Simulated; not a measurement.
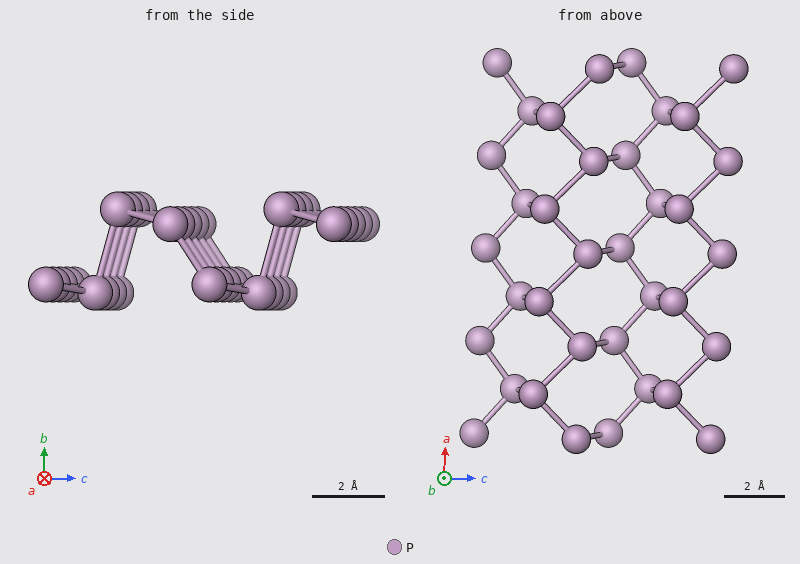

A ball-and-stick picture of a periodic sheet, seen from the side and from above. The surface normal points up in side views; the vacuum is left out. 4×2 cells are drawn in the plane, with atoms at the edges repeated.

The cell holds 4 P.

> What height do the atoms span?

About 2.3 Å from the lowest to the highest atom.

> Give the coordination of the atoms.

P bonds to three P at about 2.0 to 2.4 Å. The bonds build P layers parallel to the surface.

The model was built from a structure listed in the Materials Project. The cell was then strained or its atoms displaced on purpose. A calculation with the program used it as input.

At this level of theory the run's own cell isn't at rest (forces up to 4.8 eV/Å), so its distances can differ from those at equilibrium, the more so the softer the solid.

Run time: the r2SCAN single point behind this (4 atoms in its input) needed 83 s of wall time on 2 threads of Intel Xeon at 2.5 GHz (Skylake/Cascade Lake), with a peak memory of 1.5 GiB. The host was shared, so the time is rough. The program was a development build.
